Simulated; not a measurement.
## Formation energy and levels of the substitutional impurity Zn_Si in Si3N4 (P6_3/m)

Aim: at which Fermi levels does Zn_Si in Si3N4 (P6_3/m) change its charge? The model is a cell of 126 host atoms with 1 Si taken out and 1 Zn put in.

Method: place-levels on PBEsol runs: charge-transition levels and formation energies with image-charge correction and potential alignment at the atomic sites; PAW set soft_1.

**1. Starting point**

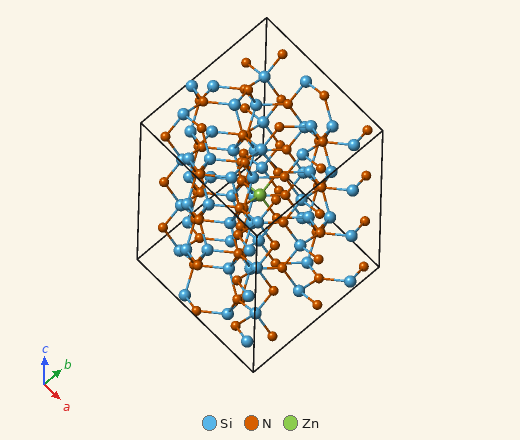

Start, viewed slightly off an axis; silicon blue, nitrogen orange, zinc green. Some periodic images of atoms are drawn too.

The cell holds 126 atoms: 53 Si, 72 N and 1 Zn. Cell: a = 13.206 Å, b = 13.206 Å, c = 8.731 Å, α = 90.0°, β = 90.0°, γ = 120.0°. It derives from Si3N4 (space group P6_3/m). Nearest the centre at fractional (0.353, 0.473, 0.583): Zn44 at 0.00 Å, N62 at 1.73 Å, N113 at 1.74 Å, N71 at 1.74 Å, N67 at 1.74 Å, Si86 at 2.91 Å, Si2 at 2.91 Å, Si56 at 3.00 Å.

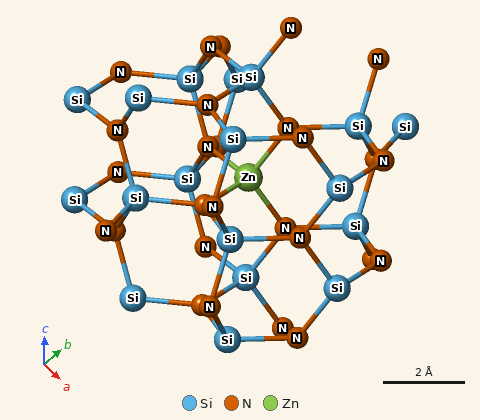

The atoms within 5 Å of the centre.

Screening for the image-charge correction: ε∞ = (4.29, 4.29, 4.37), ε0 = (8.29, 8.29, 8.25), from a response run on this crystal (DFPT, PBEsol) at that run's own cell.

The cell's shortest repeat is 8.7 Å.

**2. Charge states**

A transition level is the Fermi level at which two charge states cost the same, so each charge needs its own total energy, at its own relaxed structure.

Random displacements of about 0.05 Å break the site symmetry at the start, so that the relaxation can reach a distorted minimum if there is one. Forces are taken at one point at (¼, ¼, ¼). The cell holds 2 electrons more than the neutral one, with a uniform background that keeps it neutral on the whole.

The sampling was tested on the host first: at the k-points planned (1x1x1 shifted 0.25 0.25 0.25) its energy lies 0.000 eV an atom from the dense-mesh value, under the bound of 0.02 eV set for this test; that bounds the host's error, not the defect's.

One state's input; the others differ in charge, spin, start and seed, and in occupations where the table says so.

Input file qm2.relax/input.yaml:

```yaml
crystal:
  lattice:
    - [11.43668588, 6.60297367, 0.0]
    - [-11.43668588, 6.60297367, 0.0]
    - [0.0, 0.0, 2.91025578]
  atoms:
    - { symbol: Si, position: [0.01950046, 0.80655545, 0.75] }
    - { symbol: Si, position: [0.3528338, 0.47322211, 0.75] }
    - { symbol: Si, position: [0.68616713, 0.13988878, 0.75] }
    - { symbol: Si, position: [0.21294502, 0.01950046, 0.25] }
    - { symbol: Si, position: [0.54627835, 0.68616713, 0.25] }
    - { symbol: Si, position: [0.87961168, 0.3528338, 0.25] }
    - { symbol: Si, position: [0.13988878, 0.45372165, 0.25] }
    - { symbol: Si, position: [0.47322211, 0.12038832, 0.25] }
    - { symbol: Si, position: [0.80655545, 0.78705498, 0.25] }
    - { symbol: Si, position: [0.19344455, 0.21294502, 0.75] }
    - { symbol: Si, position: [0.52677789, 0.87961168, 0.75] }
    - { symbol: Si, position: [0.86011122, 0.54627835, 0.75] }
    - { symbol: Si, position: [0.12038832, 0.6471662, 0.75] }
    - { symbol: Si, position: [0.45372165, 0.31383287, 0.75] }
    - { symbol: Si, position: [0.78705498, 0.98049954, 0.75] }
    - { symbol: Si, position: [0.31383287, 0.86011122, 0.25] }
    - { symbol: Si, position: [0.6471662, 0.52677789, 0.25] }
    - { symbol: Si, position: [0.98049954, 0.19344455, 0.25] }
    - { symbol: "N", position: [0.0, 0.66666667, 0.75] }
    - { symbol: "N", position: [0.33333333, 0.33333333, 0.75] }
    - { symbol: "N", position: [0.66666667, 0.0, 0.75] }
    - { symbol: "N", position: [0.0, 0.33333333, 0.25] }
    - { symbol: "N", position: [0.33333333, 0.0, 0.25] }
    - { symbol: "N", position: [0.66666667, 0.66666667, 0.25] }
    - { symbol: "N", position: [0.21345843, 0.45653274, 0.75] }
    - { symbol: "N", position: [0.54679176, 0.12319941, 0.75] }
    - { symbol: "N", position: [0.8801251, 0.78986608, 0.75] }
    - { symbol: "N", position: [0.09025902, 0.8801251, 0.25] }
    - { symbol: "N", position: [0.42359235, 0.54679176, 0.25] }
    - { symbol: "N", position: [0.75692569, 0.21345843, 0.25] }
    - { symbol: "N", position: [0.12319941, 0.57640765, 0.25] }
    - { symbol: "N", position: [0.45653274, 0.24307431, 0.25] }
    - { symbol: "N", position: [0.78986608, 0.90974098, 0.25] }
    - { symbol: "N", position: [0.21013392, 0.09025902, 0.75] }
    - { symbol: "N", position: [0.54346726, 0.75692569, 0.75] }
    - { symbol: "N", position: [0.87680059, 0.42359235, 0.75] }
    - { symbol: "N", position: [0.1198749, 0.21013392, 0.25] }
    - { symbol: "N", position: [0.45320824, 0.87680059, 0.25] }
    - { symbol: "N", position: [0.78654157, 0.54346726, 0.25] }
    - { symbol: "N", position: [0.24307431, 0.78654157, 0.75] }
    - { symbol: "N", position: [0.57640765, 0.45320824, 0.75] }
    - { symbol: "N", position: [0.90974098, 0.1198749, 0.75] }
  supercell: [1, 1, 3]
  defects: [{ substitution: { at: 43, symbol: Zn } }]
total_charge: -2
basis:
  ecutwfc: 420
  xc_grid: 2
hamiltonian:
  xc: pbesol
  pseudopotentials: { kind: paw, paw: { folder: soft_1 }, xc_functional: pbe }
kpoints:
  mp_grid: { grid: [1, 1, 1], shift: [0.25, 0.25, 0.25] }
scf:
  occupations: { method: fixed }
  max_iter: 100
output:
  forces: true
  charged_corrections: { epsilon: [4.29, 4.29, 4.37], static_epsilon: [8.29, 8.29, 8.25] }
relax:
  f_tol: 0.02
  max_steps: 80
  random_displacement: { amplitude: 0.05, seed: 6179 }
checkpoint:
  write: "../qm2.relax.run"
  compress: false
  write_wavefunctions: true
  write_every: 100000
```

Run with:

```console
> dft run input.yaml --threads 4 --pin off --max-ram 15073MiB --backend cpu --events-out ev --progress --plain --runs-dir out
```

The relaxed structure is kept and the sampling changed to a 2×2×2 shifted mesh.

The run of this state that the levels use, under PBEsol:

Input file qm2.point/input.yaml:

```yaml
crystal:
  checkpoint: "../qm2.relax.run"
  host: checkpoint
total_charge: -2
basis:
  ecutwfc: 420
  xc_grid: 2
hamiltonian:
  xc: pbesol
  pseudopotentials: { kind: paw, paw: { folder: soft_1 }, xc_functional: pbe }
kpoints:
  mp_grid: { grid: [2, 2, 2], shift: [0.5, 0.5, 0.5] }
scf:
  occupations: { method: fermi_dirac, width: 0.01 }
  max_iter: 100
output:
  forces: true
  eigenvalues: true
  charged_corrections:
    epsilon: [4.29, 4.29, 4.37]
    static_epsilon: [8.29, 8.29, 8.25]
    defect_position: [0.352834, 0.473222, 0.583333]
  eigenstates: { localisation: true }
  populations: true
  band_densities: [{ bands: [v1, v1] }, { bands: [c1, c1] }]
  write_density: true
  write_potential: true
  volumetric_format: npy
  elf: true
checkpoint:
  read: "../qm2.relax.run"
  write: "../qm2.point.run"
  compress: false
  write_wavefunctions: false
  write_every: 100000
```

Relaxations under PBEsol at one point at (¼, ¼, ¼); times on 4 threads of Arm Neoverse V1, shared host:

```csv
charge,moment (μB),occupations,outcome,steps,largest displacement against the far atoms (Å),time
−2,0,fixed,converged,7,0.19,3.7 min
−1,1,fixed,converged,8,0.18,12 min
0,0,fixed,not converged,-,-,2.4 min
0,0,fermi-dirac,converged,6,0.17,4.4 min
0,2,fixed,converged,7,0.17,9.7 min
+1,1,fixed,converged,7,0.17,12 min
+1,3,fixed,converged,7,0.17,8.8 min
```

Single points under PBEsol at a 2×2×2 shifted mesh; times on 4 threads of Arm Neoverse V1, shared host:

```csv
charge,moment (μB),occupations,outcome,time
−2,0,fermi-dirac,converged,3.6 min
−1,1,fermi-dirac,converged,10 min
0,0,fermi-dirac,converged,5.8 min
0,2,fermi-dirac,converged,11 min
+1,1,fermi-dirac,converged,13 min
+1,3,fermi-dirac,converged,11 min
```

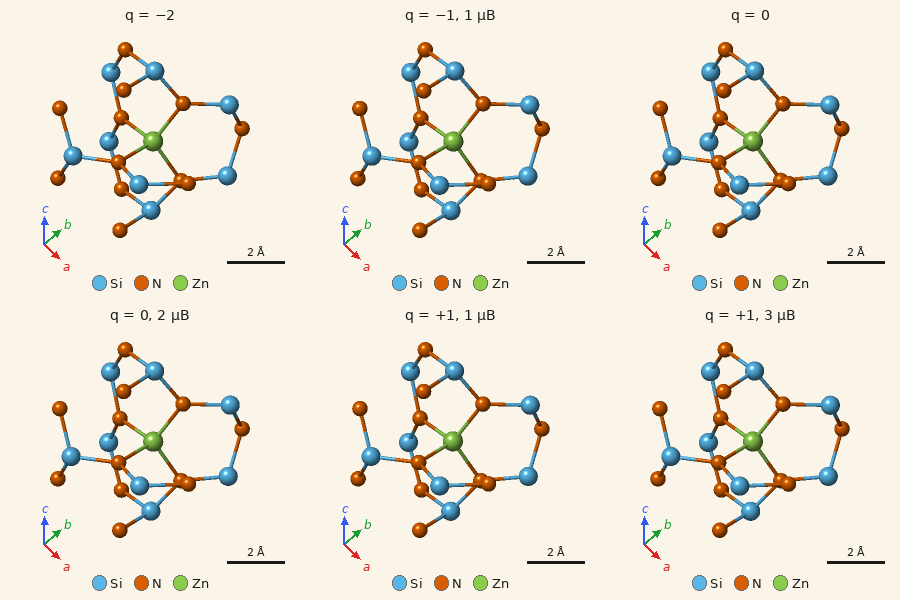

The structures near the centre after relaxation with PBEsol, by charge.

Distances (Å) from Zn44 to the nearest atoms after relaxation with PBEsol:

```csv
charge,moment (μB),1.,2.,3.,4.,5.,6.
−2,0,N 1.91,N 1.91,N 1.92,N 1.93,Si 2.90,Si 2.90
−1,1,N 1.90,N 1.90,N 1.92,N 1.92,Si 2.90,Si 2.90
0,0,N 1.89,N 1.90,N 1.91,N 1.92,Si 2.91,Si 2.91
0,2,N 1.89,N 1.89,N 1.92,N 1.92,Si 2.91,Si 2.91
+1,1,N 1.89,N 1.89,N 1.92,N 1.92,Si 2.91,Si 2.91
+1,3,N 1.89,N 1.89,N 1.91,N 1.91,Si 2.91,Si 2.91
```

(Continued in part 2 of 2.)

[Logs are printed without paths, hosts, clocks, repeated set-up lines and the standing remarks that a program may print on its own settings, such as how far it seeks lower states.]

[Hosts, paths, dates, database ids (printed as entryN), source tags and the programs' standing remarks are cut or masked in the printed files.]

[Where a table of states has a column of steps, it counts the stored structures, which are thinned; the runs took as many ionic steps or more.]

[A defect's name tells the site on which it was built; relaxed atoms can leave that site.]

[For some hosts the program warned that the k-mesh of the response run may be too coarse for force constants and the static dielectric constant; such warnings are not shown here.]
